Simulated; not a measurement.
Single-point calculation, with input and output: CHBO

System: CHBO, SMILES B#CO.
Method: RKS PBE0-D4/def2-TZVPP.

The geometry is a minimum found at another level. The geometry comes from this level: PBE0-D4/def2-TZVP.

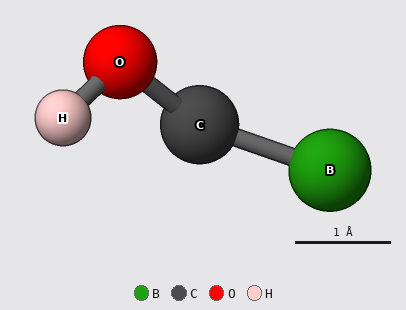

*The structure (ball-and-stick view, seen at a tilt).*

Input file:
```yaml
crystal:
  periodic: [false, false, false]
  atoms:
    - {symbol: B, position_ang: [-1.438803, 0.943917, 0.382936]}
    - {symbol: C, position_ang: [-0.419139, -0.088413, 0.292868]}
    - {symbol: O, position_ang: [0.828948, -0.291661, 0.119193]}
    - {symbol: H, position_ang: [1.029004, -0.563842, -0.794997]}
basis:
  gaussian: {orbitals: def2-TZVPP}
hamiltonian: {xc: pbe0, dispersion: d4}
output: {orbitals: {seedname: orbitals}}
```

Run on 2 threads of Intel Xeon, 15 GiB of memory available, shared host.

Launch command:
```bash
dft run in.yaml --threads 2 --pin off --events-out ev --progress --plain --max-ram 4352MiB
```

What the program printed:
```
Functional definition: PBE0
  name "PBE0"
  cite "Adamo & Barone, J. Chem. Phys. 110, 6158 (1999) doi:10.1063/1.478522"
  cite "Perdew, Burke & Ernzerhof, Phys. Rev. Lett. 77, 3865 (1996) doi:10.1103/PhysRevLett.77.3865"
  parent pbe
  parameter a = 0.25
  parameter kappa = 0.804
  parameter beta = 0.06672455060314922
  exchange = (1 - a)*pbe_x(kappa = kappa, mu = beta*pi^2/3) + a*exact_x
  correlation = pbe_c(beta = beta)
559 factors; their error is unknown
mean field evaluation 1: about -3761.8443 eV, gradient 4.6e1 eV
mean field evaluation 2: about -3745.3378 eV, gradient 8.9e1 eV
mean field evaluation 4: about -3766.4689 eV, gradient 9.7e0 eV
mean field evaluation 8: about -3766.7652 eV, gradient 8.3e-2 eV
mean field evaluation 16: about -3766.7704 eV, gradient 6.7e-3 eV
mean field -3766.77039906 eV, -138.4262589568 hartree, gradient 2.6e-5 eV, S^2 0.000000; 2 other end points of the search recorded, 0 dependent functions left out
reference -3766.77042248 eV, -138.4262598174 hartree; 10, 10 occupied and 97, 97 virtual orbitals, 559 factors
Total energy: -3766.81045767 eV, -138.4277310835 hartree
```

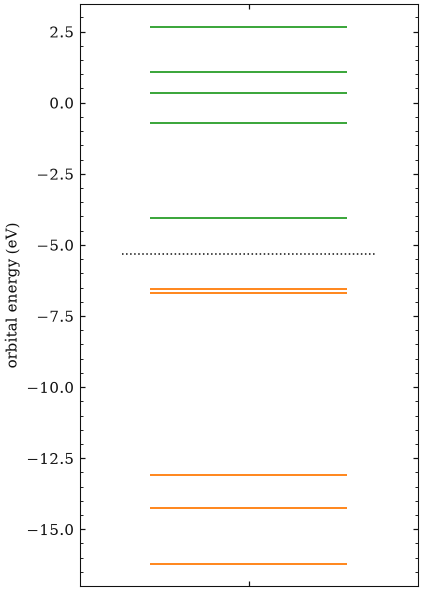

*Orbital energies near the frontier; the dotted line parts filled from empty levels, and levels within 0.02 eV of each other stand side by side.*

Highest filled −6.57 eV, lowest empty −4.04 eV, 2.53 eV apart.

Key numbers:

```csv
quantity,value
outcome,converged
total energy,−3766.8105 eV
mean-field energy,−3766.7704 eV
dispersion energy,−0.0400 eV
SCF solution under orbital rotations,stable
HOMO,−6.57 eV
LUMO,−4.04 eV
wall time,0.7 s (CPU time 1.2 s)
peak memory,0.15 GiB
```
